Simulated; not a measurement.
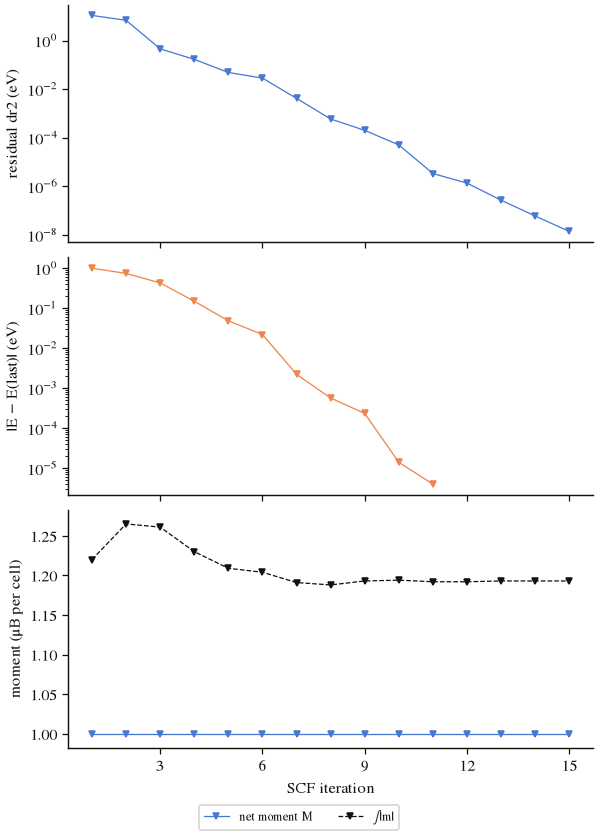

The plot shows the SCF iterations of a calculation: density residual dr2, distance of the Harris–Foulkes energy from its last value, magnetic moments. Energy differences below 3 × 10⁻⁶ eV aren't drawn. dr2 is the charge part; the magnetisation has a residual of its own.

- system: Mg$_{2}$TiIn$_{3}$S$_{8}$ (Cm, 14 atoms in the cell)
- method: DFT, r2SCAN, plane-wave PAW, default files, scalar-relativistic; cutoff 500 eV, 6×6×6 k-mesh, Fermi–Dirac smearing of 0.05 eV, collinear spins

**Did the calculation converge?**

It was still iterating, at step 15, when the time limit ended it. The residual is still falling at the last step (down to 1.4 × 10⁻⁸).

**Read the residual at the first and at the last step drawn.**

It starts near 10 and ends near 10⁻⁸ eV.

**How do the moments develop?**

The net moment stays at 1.0 μB per cell, though in an unconverged run this needn't be final.

Time and hardware: the run behind this (14 atoms in its input) was stopped at its time limit after 38 min of wall time on one thread of Arm Neoverse N1, with a peak memory of 2.5 GiB. The host was shared with other jobs. The program was a development build.
